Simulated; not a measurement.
**The cluster ZnI₂+ (doublet): one molecule under many settings**

How do the results and run time of the cluster ZnI₂+ (doublet) respond when the settings are drawn wide?

Method: the settings change from run to run; program: unnamed code, Gaussian basis.

5 further runs of the same task are left out: 1 that didn't finish, 4 set aside as unsound or not needed. Runs told in other sessions of the task aren't counted.

### Step 1. The molecule

An earlier r2SCAN-D4 in a triple-zeta def2 set relaxation fixed the geometry. I takes a core potential in def2 sets; no spin-orbit term is included.

3 atoms, charge 1, spin multiplicity 2.

Atoms are counted from 1 here; the program's logs count them from 0.

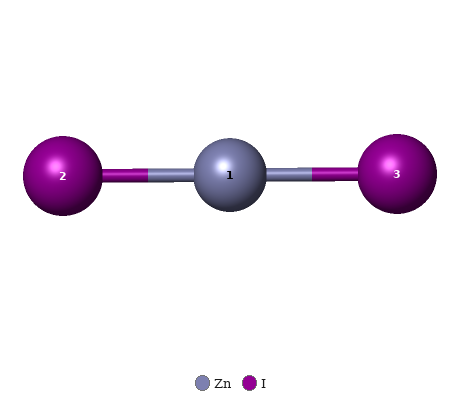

The structure; zinc blue, iodine purple; atoms are numbered from 1 in the order of the file.

As a file:

```xyz
3
I2Zn
Zn    0.0005   -0.0001   -0.0001
I     0.0212   -1.2972    2.0576
I    -0.0217    1.2973   -2.0576
```

### Step 2. SPW92/def2-mTZVPP

in.yaml reads:

```yaml
crystal:
  periodic: [false, false, false]
  atoms:
    - {symbol: Zn, position_ang: [0.000546, -0.000094, -0.000057]}
    - {symbol: I, position_ang: [0.021166, -1.297161, 2.057639]}
    - {symbol: I, position_ang: [-0.021721, 1.297255, -2.057592]}
basis:
  gaussian: {orbitals: def2-mTZVPP}
total_charge: 1
magnetization: {spin_polarized: true, initial_magnetization: 1}
hamiltonian: {xc: {name: SPW92}}
```

On the command line:

```sh
$ dft run in.yaml --threads 4 --pin off --events-out ev --progress --plain --max-ram 3916MiB
```

Log:

```text
Functional definition: SPW92
  name "SPW92"
  cite "Dirac, Proc. Camb. Phil. Soc. 26, 376 (1930) doi:10.1017/S0305004100016108"
  cite "Slater, Phys. Rev. 81, 385 (1951) doi:10.1103/PhysRev.81.385"
  cite "Perdew & Wang, Phys. Rev. B 45, 13244 (1992) doi:10.1103/PhysRevB.45.13244"
  exchange = slater_x
  correlation = pw_c
1004 factors; their error is unknown
mean field evaluation 1: about -64504.7045 eV, gradient 4.4e1 eV
mean field evaluation 2: about -64487.0734 eV, gradient 1.1e2 eV
mean field evaluation 4: about -64508.8292 eV, gradient 5.3e0 eV
mean field evaluation 8: about -64508.7757 eV, gradient 4.5e0 eV
mean field evaluation 16: about -64509.0108 eV, gradient 1.2e-5 eV
mean field evaluation 32: about -64509.0108 eV, gradient 1.4e-6 eV
mean field evaluation 64: about -64508.8622 eV, gradient 7.2e-1 eV
mean field evaluation 96: about -64509.0108 eV, gradient 1.3e-6 eV
mean field -64509.01078814 eV, -2370.6624206863 hartree, gradient 1.3e-6 eV, S^2 0.751011; 7 other end points of the search recorded, 0 dependent functions left out
reference -64509.01082039 eV, -2370.6624218712 hartree; 40, 39 occupied and 65, 66 virtual orbitals, 1004 factors
Total energy: -64509.01082039 eV, -2370.6624218712 hartree
```

Wall time 7 s (4 threads of Arm Neoverse V1, shared host).

⟨S²⟩ 0.751.

### Step 3. HSE06/def2-SVP

This run has charge 0, multiplicity 1, D3(BJ) with three-body dispersion.

in.yaml: that of step 2 with these lines changed.

```diff
@@ -7,5 +7,4 @@
 basis:
-  gaussian: {orbitals: def2-mTZVPP}
-total_charge: 1
-magnetization: {spin_polarized: true, initial_magnetization: 1}
-hamiltonian: {xc: {name: SPW92}}
+  gaussian: {orbitals: def2-SVP}
+hamiltonian: {xc: {name: HSE06}, dispersion: d3bjatm}
+output: {forces: true}
```

Same command.

Log (excerpt; [...] marks lines left out):

```text
Functional definition: HSE06
  name "HSE06"
  cite "Heyd, Scuseria & Ernzerhof, J. Chem. Phys. 118, 8207 (2003) doi:10.1063/1.1564060"
  cite "Krukau, Vydrov, Izmaylov & Scuseria, J. Chem. Phys. 125, 224106 (2006) doi:10.1063/1.2404663"
  cite "Heyd & Scuseria, J. Chem. Phys. 120, 7274 (2004) doi:10.1063/1.1668634"
  cite "Ernzerhof & Perdew, J. Chem. Phys. 109, 3313 (1998) doi:10.1063/1.476928"
  cite "Perdew, Burke & Ernzerhof, Phys. Rev. Lett. 77, 3865 (1996) doi:10.1103/PhysRevLett.77.3865"
  parent pbe
[...]
  # The whole range is PBE's own exchange, as in plane waves. The composition of these papers is wPBEh.
[...]
968 factors; integrals over basis functions are off by at most 5.0e-4 eV
62 factors; integrals over basis functions are off by at most 3.6e-7 eV
[...]
mean field -64611.57655971 eV, -2374.4316432699 hartree, gradient 7.1e-5 eV, S^2 0.000000; 0 other end points of the search recorded, 0 dependent functions left out
[...]
reference -64611.57659393 eV, -2374.4316445272 hartree; 40, 40 occupied and 43, 43 virtual orbitals, 968 factors
Total energy: -64611.67151302 eV, -2374.4351327394 hartree
Atom 0 at     0.000546    -0.000094    -0.000057 Å, force    -0.000709     0.000277    -0.000178 eV/Å
Atom 1 at     0.021166    -1.297161     2.057639 Å, force    -0.000467     0.049564    -0.078748 eV/Å
Atom 2 at    -0.021721     1.297255    -2.057592 Å, force     0.001176    -0.049841     0.078926 eV/Å
Dipole moment:     0.000420    -0.000082    -0.000026 e Å
```

Wall time 1.4 s (4 threads of Arm Neoverse V1, shared host).

Largest force 0.093 eV/Å, dipole 0.00 D.

### Step 4. wB97/def2-SVP

This run has coordinates scaled by 1.25.

in.yaml reads:

```yaml
crystal:
  periodic: [false, false, false]
  atoms:
    - {symbol: Zn, position_ang: [0.000682, -0.000117, -0.000071]}
    - {symbol: I, position_ang: [0.026457, -1.621451, 2.572049]}
    - {symbol: I, position_ang: [-0.027152, 1.621568, -2.571990]}
basis:
  gaussian: {orbitals: def2-SVP}
total_charge: 1
magnetization: {spin_polarized: true, initial_magnetization: 1}
hamiltonian: {xc: {name: wB97}}
scf: {omitted_lower_state_checks: [starts]}
```

The command is unchanged.

Log (excerpt; [...] marks lines left out):

```text
Functional definition: wB97
  name "wB97"
  cite "Chai & Head-Gordon, J. Chem. Phys. 128, 084106 (2008) doi:10.1063/1.2834918"
  cite "Becke, J. Chem. Phys. 107, 8554 (1997) doi:10.1063/1.475007"
[...]
  # The coefficients of nought are those of the uniform gas.
[...]
      + integral(e_c_pw_opposite_spin*poly(b97_u_opposite, 1, cos1, cos2, cos3, cos4))
[...]
990 factors; their error is unknown
248 factors; integrals over basis functions are off by at most 2.6e-4 eV
[...]
mean field -64612.00391526 eV, -2374.4473482966 hartree, gradient 8.8e-6 eV, S^2 0.768189; 0 other end points of the search recorded, 0 dependent functions left out
reference -64612.00390613 eV, -2374.4473479611 hartree; 40, 39 occupied and 43, 44 virtual orbitals, 990 factors
Total energy: -64612.00390613 eV, -2374.4473479611 hartree
Checks for a lower state left out: starts
```

It took 36 s on 4 threads of Arm Neoverse V1, shared host.

⟨S²⟩ 0.768.

### Step 5. The runs in one table

| level | charge | multiplicity | geometry | functions | energy (eV) | time |
| --- | --- | --- | --- | --- | --- | --- |
| SPW92/def2-mTZVPP | 1 | 2 | relaxed | 105 | -64509.011 | 7 s |
| HSE06/def2-SVP | 0 | 1 | relaxed | 83 | -64611.672 | 1.4 s |
| wB97/def2-SVP | 1 | 2 | scaled | 83 | -64612.004 | 36 s |

### Step 6. Summary of results

| quantity | value |
| --- | --- |
| runs | 3 |
| quickest | HSE06/def2-SVP, 1.4 s |
| slowest | wB97/def2-SVP, 36 s |

**Reading.** The runs differ in state or geometry as well as level, so their energies can't be set against each other. Run time spans a factor of 26, from HSE06/def2-SVP to wB97/def2-SVP. The jobs differ in tasks and options as well as level.
